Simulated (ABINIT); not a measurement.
**Run report: CoO, elastic calculation (part 1 of 4)**

CoO (2 atoms in the cell), computed with Kohn-Sham DFT of a periodic cell, LDA, PseudoDojo NC SR LDA v0.4.1 standard, spin-polarised (ABINIT 10.8.3).

The structure derives from an entry of the Crystallography Open Database.

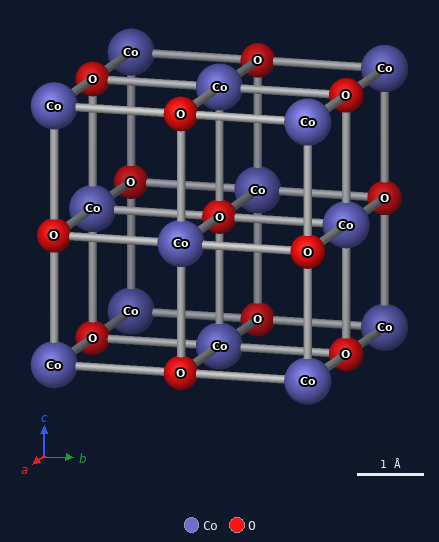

**Figure 1.** The structure as given in the input (ball-and-stick view of the cell 4 times as large as that of the calculation, set on its symmetry axes, seen slightly off an axis). An atom can appear more than once, as a periodic image. Near neighbours in the periodic cell (some may lie outside the picture): Co has 6 O at 2.03 Å; O has 6 Co at 2.03 Å.

## The input
```
ndtset 2

pp_dirpath "./"
pseudos "Co.upf, O.upf"

acell 5.4232222715 5.4232222715 5.4232222715
rprim
     0.0000000000     0.7071067812     0.7071067812
     0.7071067812     0.0000000000     0.7071067812
     0.7071067812     0.7071067812     0.0000000000
ntypat 2
znucl 27 8
natom 2
typat 1 2
chkprim 0
chksymtnons 0
tolsym 1.0e-6
xred
            0.0            0.0            0.0
            1/2            1/2            1/2

ecut 48.0
ecutsm 0.5

ngkpt 6 6 6
nshiftk 4
shiftk
     0.5000000000     0.5000000000     0.5000000000
     0.5000000000     0.0000000000     0.0000000000
     0.0000000000     0.5000000000     0.0000000000
     0.0000000000     0.0000000000     0.5000000000

ixc 7

nband 20
occopt 3
tsmear 0.05 eV

nsppol 2
spinat
     0.0000000000     0.0000000000     2.0000000000
     0.0000000000     0.0000000000     0.0000000000

nstep 80

prteig 0
prtebands 0
prtwf 0
prtden 0
prtpot 0

kptopt1 1
tolvrs1 1.0e-15
prtwf1 1
tolwfr1 1.0e-14
nbdbuf1 4
nline1 6

rfphon2 1
rfstrs2 3
rfatpol2 1 2
rfdir2 1 1 1
getwfk2 1
kptopt2 2
nqpt2 1
qpt2 0.0 0.0 0.0
tolvrs2 1.0e-9
```

## File mrgddb.in
```
merged_DDB
CoO
2
runo_DS1_DDB
runo_DS2_DDB
```

## File anaddb.abi
```
ddb_filepath "merged_DDB"
output_file "anaddb.abo"
outdata_prefix "ana"
asr 1
chneut 0
dipdip 0
dieflag 0
enunit 0
elaflag 3
instrflag 1
eivec 1
nph1l 1
qph1l 0.0 0.0 0.0 1.0
```

Run as:
```bash
mpirun --bind-to none -np 4 abinit run.abi > log 2>&1
mrgddb < mrgddb.in > mrgddb.log 2>&1
anaddb anaddb.abi > anaddb.log 2>&1
```

## Log
```
.Version 10.8.3 of ABINIT
 DATASET    1 : space group Fm -3 m (#225); Bravais cF (face-center cubic)
================================================================================
 Values of the parameters that define the memory need for DATASET  1.
     intxc =       0    ionmov =       0      iscf =       7    lmnmax =       6
     lnmax =       6     mgfft =      36  mpssoang =       3    mqgrid =    3001
     natom =       2  nloc_mem =       1    nspden =       2   nspinor =       1
    nsppol =       2      nsym =      48    n1xccc =    2501    ntypat =       2
    occopt =       3   xclevel =       1
       mpw =        1816          nfft =       46656          nkpt =          28
================================================================================
================================================================================

 DATASET    2 : space group Fm -3 m (#225); Bravais cF (face-center cubic)
================================================================================
 Values of the parameters that define the memory need for DATASET  2 (RF).
     intxc =       0      iscf =       7    lmnmax =       6     lnmax =       6
     mgfft =      36  mpssoang =       3    mqgrid =    3001     natom =       2
  nloc_mem =       1    nspden =       2   nspinor =       1    nsppol =       2
      nsym =      48    n1xccc =    2501    ntypat =       2    occopt =       3
   xclevel =       1
      nfft =       46656          nkpt =         432
================================================================================
================================================================================

--------------------------------------------------------------------------------
------------- Echo of variables that govern the present computation ------------
--------------------------------------------------------------------------------
 -outvars: echo values of preprocessed input variables --------
            acell      5.4232222715E+00  5.4232222715E+00  5.4232222715E+00 Bohr
              amu      5.89332000E+01  1.59994000E+01
          chkprim           0
      chksymtnons           0
             ecut      4.80000000E+01 Hartree
           ecutsm      5.00000000E-01 Hartree
           getwfk1          0
           getwfk2          1
              ixc           7
           jdtset        1    2
                       outvar_i_n : Printing only first  50 k-points.
           kptopt1          1
           kptopt2          2
         kptrlatt        6   -6    6     -6    6    6     -6   -6    6
          kptrlen      4.60175669E+01
            natom           2
            nband1         20
            nband2         20
           nbdbuf1          4
           nbdbuf2          2
           ndtset           2
            ngfft          36      36      36
             nkpt1         28
             nkpt2        432
            nline1          6
            nline2          4
             nqpt1          0
             nqpt2          1
           nspden           2
           nsppol           2
            nstep          80
             nsym          48
           ntypat           2
                       prtocc : prtvol=0, do not print more k-points.
                       1.000000  1.000000  1.000000  1.000000  1.000000  1.000000
                       1.000000  1.000000  1.000000  1.000000  1.000000  1.000000
                       0.000000  0.000000  0.000000  0.000000  0.000000  0.000000
                       0.000000  0.000000
                       1.000000  1.000000  1.000000  1.000000  1.000000  1.000000
                       1.000000  1.000000  1.000000  1.000000  1.000000  1.000000
                       0.000000  0.000000  0.000000  0.000000  0.000000  0.000000
                       0.000000  0.000000
                       1.000000  1.000000  1.000000  1.000000  1.000000  1.000000
                       1.000000  1.000000  1.000000  1.000000  1.000000  1.000000
                       0.000000  0.000000  0.000000  0.000000  0.000000  0.000000
                       0.000000  0.000000
                       1.000000  1.000000  1.000000  1.000000  1.000000  1.000000
                       1.000000  1.000000  1.000000  1.000000  1.000000  1.000000
                       0.000000  0.000000  0.000000  0.000000  0.000000  0.000000
                       0.000000  0.000000
                       1.000000  1.000000  1.000000  1.000000  1.000000  1.000000
                       1.000000  1.000000  1.000000  1.000000  1.000000  1.000000
                       0.000000  0.000000  0.000000  0.000000  0.000000  0.000000
                       0.000000  0.000000
                       1.000000  1.000000  1.000000  1.000000  1.000000  1.000000
                       1.000000  1.000000  1.000000  1.000000  1.000000  1.000000
                       0.000000  0.000000  0.000000  0.000000  0.000000  0.000000
                       0.000000  0.000000
                       1.000000  1.000000  1.000000  1.000000  1.000000  1.000000
                       1.000000  1.000000  1.000000  1.000000  1.000000  1.000000
                       0.000000  0.000000  0.000000  0.000000  0.000000  0.000000
                       0.000000  0.000000
                       1.000000  1.000000  1.000000  1.000000  1.000000  1.000000
                       1.000000  1.000000  1.000000  1.000000  1.000000  1.000000
                       0.000000  0.000000  0.000000  0.000000  0.000000  0.000000
                       0.000000  0.000000
                       1.000000  1.000000  1.000000  1.000000  1.000000  1.000000
                       1.000000  1.000000  1.000000  1.000000  1.000000  1.000000
                       0.000000  0.000000  0.000000  0.000000  0.000000  0.000000
                       0.000000  0.000000
                       1.000000  1.000000  1.000000  1.000000  1.000000  1.000000
                       1.000000  1.000000  1.000000  1.000000  1.000000  1.000000
                       0.000000  0.000000  0.000000  0.000000  0.000000  0.000000
                       0.000000  0.000000
                       1.000000  1.000000  1.000000  1.000000  1.000000  1.000000
                       1.000000  1.000000  1.000000  1.000000  1.000000  1.000000
                       0.000000  0.000000  0.000000  0.000000  0.000000  0.000000
                       0.000000  0.000000
                       1.000000  1.000000  1.000000  1.000000  1.000000  1.000000
                       1.000000  1.000000  1.000000  1.000000  1.000000  1.000000
                       0.000000  0.000000  0.000000  0.000000  0.000000  0.000000
                       0.000000  0.000000
                       1.000000  1.000000  1.000000  1.000000  1.000000  1.000000
                       1.000000  1.000000  1.000000  1.000000  1.000000  1.000000
                       0.000000  0.000000  0.000000  0.000000  0.000000  0.000000
                       0.000000  0.000000
                       1.000000  1.000000  1.000000  1.000000  1.000000  1.000000
                       1.000000  1.000000  1.000000  1.000000  1.000000  1.000000
                       0.000000  0.000000  0.000000  0.000000  0.000000  0.000000
                       0.000000  0.000000
                       1.000000  1.000000  1.000000  1.000000  1.000000  1.000000
                       1.000000  1.000000  1.000000  1.000000  1.000000  1.000000
                       0.000000  0.000000  0.000000  0.000000  0.000000  0.000000
                       0.000000  0.000000
                       1.000000  1.000000  1.000000  1.000000  1.000000  1.000000
                       1.000000  1.000000  1.000000  1.000000  1.000000  1.000000
                       0.000000  0.000000  0.000000  0.000000  0.000000  0.000000
                       0.000000  0.000000
                       1.000000  1.000000  1.000000  1.000000  1.000000  1.000000
                       1.000000  1.000000  1.000000  1.000000  1.000000  1.000000
                       0.000000  0.000000  0.000000  0.000000  0.000000  0.000000
                       0.000000  0.000000
                       1.000000  1.000000  1.000000  1.000000  1.000000  1.000000
                       1.000000  1.000000  1.000000  1.000000  1.000000  1.000000
                       0.000000  0.000000  0.000000  0.000000  0.000000  0.000000
                       0.000000  0.000000
                       1.000000  1.000000  1.000000  1.000000  1.000000  1.000000
                       1.000000  1.000000  1.000000  1.000000  1.000000  1.000000
                       0.000000  0.000000  0.000000  0.000000  0.000000  0.000000
                       0.000000  0.000000
                       1.000000  1.000000  1.000000  1.000000  1.000000  1.000000
                       1.000000  1.000000  1.000000  1.000000  1.000000  1.000000
                       0.000000  0.000000  0.000000  0.000000  0.000000  0.000000
                       0.000000  0.000000
                       1.000000  1.000000  1.000000  1.000000  1.000000  1.000000
                       1.000000  1.000000  1.000000  1.000000  1.000000  1.000000
                       0.000000  0.000000  0.000000  0.000000  0.000000  0.000000
                       0.000000  0.000000
                       1.000000  1.000000  1.000000  1.000000  1.000000  1.000000
                       1.000000  1.000000  1.000000  1.000000  1.000000  1.000000
                       0.000000  0.000000  0.000000  0.000000  0.000000  0.000000
                       0.000000  0.000000
                       1.000000  1.000000  1.000000  1.000000  1.000000  1.000000
                       1.000000  1.000000  1.000000  1.000000  1.000000  1.000000
                       0.000000  0.000000  0.000000  0.000000  0.000000  0.000000
                       0.000000  0.000000
                       1.000000  1.000000  1.000000  1.000000  1.000000  1.000000
                       1.000000  1.000000  1.000000  1.000000  1.000000  1.000000
                       0.000000  0.000000  0.000000  0.000000  0.000000  0.000000
                       0.000000  0.000000
                       1.000000  1.000000  1.000000  1.000000  1.000000  1.000000
                       1.000000  1.000000  1.000000  1.000000  1.000000  1.000000
                       0.000000  0.000000  0.000000  0.000000  0.000000  0.000000
                       0.000000  0.000000
                       1.000000  1.000000  1.000000  1.000000  1.000000  1.000000
                       1.000000  1.000000  1.000000  1.000000  1.000000  1.000000
                       0.000000  0.000000  0.000000  0.000000  0.000000  0.000000
                       0.000000  0.000000
                       1.000000  1.000000  1.000000  1.000000  1.000000  1.000000
                       1.000000  1.000000  1.000000  1.000000  1.000000  1.000000
                       0.000000  0.000000  0.000000  0.000000  0.000000  0.000000
                       0.000000  0.000000
                       1.000000  1.000000  1.000000  1.000000  1.000000  1.000000
                       1.000000  1.000000  1.000000  1.000000  1.000000  1.000000
                       0.000000  0.000000  0.000000  0.000000  0.000000  0.000000
                       0.000000  0.000000
                       1.000000  1.000000  1.000000  1.000000  1.000000  1.000000
                       1.000000  1.000000  1.000000  1.000000  1.000000  1.000000
                       0.000000  0.000000  0.000000  0.000000  0.000000  0.000000
                       0.000000  0.000000
                       1.000000  1.000000  1.000000  1.000000  1.000000  1.000000
                       1.000000  1.000000  1.000000  1.000000  1.000000  1.000000
                       0.000000  0.000000  0.000000  0.000000  0.000000  0.000000
                       0.000000  0.000000
                       1.000000  1.000000  1.000000  1.000000  1.000000  1.000000
                       1.000000  1.000000  1.000000  1.000000  1.000000  1.000000
                       0.000000  0.000000  0.000000  0.000000  0.000000  0.000000
                       0.000000  0.000000
                       1.000000  1.000000  1.000000  1.000000  1.000000  1.000000
                       1.000000  1.000000  1.000000  1.000000  1.000000  1.000000
                       0.000000  0.000000  0.000000  0.000000  0.000000  0.000000
                       0.000000  0.000000
                       1.000000  1.000000  1.000000  1.000000  1.000000  1.000000
                       1.000000  1.000000  1.000000  1.000000  1.000000  1.000000
                       0.000000  0.000000  0.000000  0.000000  0.000000  0.000000
                       0.000000  0.000000
                       1.000000  1.000000  1.000000  1.000000  1.000000  1.000000
                       1.000000  1.000000  1.000000  1.000000  1.000000  1.000000
                       0.000000  0.000000  0.000000  0.000000  0.000000  0.000000
                       0.000000  0.000000
                       1.000000  1.000000  1.000000  1.000000  1.000000  1.000000
                       1.000000  1.000000  1.000000  1.000000  1.000000  1.000000
                       0.000000  0.000000  0.000000  0.000000  0.000000  0.000000
                       0.000000  0.000000
                       1.000000  1.000000  1.000000  1.000000  1.000000  1.000000
                       1.000000  1.000000  1.000000  1.000000  1.000000  1.000000
                       0.000000  0.000000  0.000000  0.000000  0.000000  0.000000
                       0.000000  0.000000
                       1.000000  1.000000  1.000000  1.000000  1.000000  1.000000
                       1.000000  1.000000  1.000000  1.000000  1.000000  1.000000
                       0.000000  0.000000  0.000000  0.000000  0.000000  0.000000
                       0.000000  0.000000
                       1.000000  1.000000  1.000000  1.000000  1.000000  1.000000
                       1.000000  1.000000  1.000000  1.000000  1.000000  1.000000
                       0.000000  0.000000  0.000000  0.000000  0.000000  0.000000
                       0.000000  0.000000
                       1.000000  1.000000  1.000000  1.000000  1.000000  1.000000
                       1.000000  1.000000  1.000000  1.000000  1.000000  1.000000
                       0.000000  0.000000  0.000000  0.000000  0.000000  0.000000
                       0.000000  0.000000
                       1.000000  1.000000  1.000000  1.000000  1.000000  1.000000
                       1.000000  1.000000  1.000000  1.000000  1.000000  1.000000
                       0.000000  0.000000  0.000000  0.000000  0.000000  0.000000
                       0.000000  0.000000
                       1.000000  1.000000  1.000000  1.000000  1.000000  1.000000
                       1.000000  1.000000  1.000000  1.000000  1.000000  1.000000
                       0.000000  0.000000  0.000000  0.000000  0.000000  0.000000
                       0.000000  0.000000
                       1.000000  1.000000  1.000000  1.000000  1.000000  1.000000
                       1.000000  1.000000  1.000000  1.000000  1.000000  1.000000
                       0.000000  0.000000  0.000000  0.000000  0.000000  0.000000
                       0.000000  0.000000
                       1.000000  1.000000  1.000000  1.000000  1.000000  1.000000
                       1.000000  1.000000  1.000000  1.000000  1.000000  1.000000
                       0.000000  0.000000  0.000000  0.000000  0.000000  0.000000
                       0.000000  0.000000
                       1.000000  1.000000  1.000000  1.000000  1.000000  1.000000
                       1.000000  1.000000  1.000000  1.000000  1.000000  1.000000
                       0.000000  0.000000  0.000000  0.000000  0.000000  0.000000
                       0.000000  0.000000
                       1.000000  1.000000  1.000000  1.000000  1.000000  1.000000
                       1.000000  1.000000  1.000000  1.000000  1.000000  1.000000
                       0.000000  0.000000  0.000000  0.000000  0.000000  0.000000
                       0.000000  0.000000
                       1.000000  1.000000  1.000000  1.000000  1.000000  1.000000
                       1.000000  1.000000  1.000000  1.000000  1.000000  1.000000
                       0.000000  0.000000  0.000000  0.000000  0.000000  0.000000
                       0.000000  0.000000
                       1.000000  1.000000  1.000000  1.000000  1.000000  1.000000
                       1.000000  1.000000  1.000000  1.000000  1.000000  1.000000
                       0.000000  0.000000  0.000000  0.000000  0.000000  0.000000
                       0.000000  0.000000
                       1.000000  1.000000  1.000000  1.000000  1.000000  1.000000
                       1.000000  1.000000  1.000000  1.000000  1.000000  1.000000
                       0.000000  0.000000  0.000000  0.000000  0.000000  0.000000
                       0.000000  0.000000
                       1.000000  1.000000  1.000000  1.000000  1.000000  1.000000
                       1.000000  1.000000  1.000000  1.000000  1.000000  1.000000
                       0.000000  0.000000  0.000000  0.000000  0.000000  0.000000
                       0.000000  0.000000
                       1.000000  1.000000  1.000000  1.000000  1.000000  1.000000
                       1.000000  1.000000  1.000000  1.000000  1.000000  1.000000
                       0.000000  0.000000  0.000000  0.000000  0.000000  0.000000
                       0.000000  0.000000
                       prtocc : prtvol=0, do not print more k-points.
           occopt           3
        optdriver1          0
        optdriver2          1
           prtden           0
        prtebands           0
           prteig           0
            prtwf1          1
            prtwf2          0
           rfphon1          0
           rfphon2          1
           rfstrs1          0
           rfstrs2          3
            rprim      0.0000000000E+00  7.0710678120E-01  7.0710678120E-01
                       7.0710678120E-01  0.0000000000E+00  7.0710678120E-01
                       7.0710678120E-01  7.0710678120E-01  0.0000000000E+00
           shiftk      5.00000000E-01  5.00000000E-01  5.00000000E-01
          spgroup         225
           spinat      0.0000000000E+00  0.0000000000E+00  2.0000000000E+00
```

Time and hardware: the LDA elastic-constant run behind this (2 atoms in its input) took 12 min (wall time) on 4 MPI ranks of Arm Neoverse V1. The host was shared, so the time is rough.
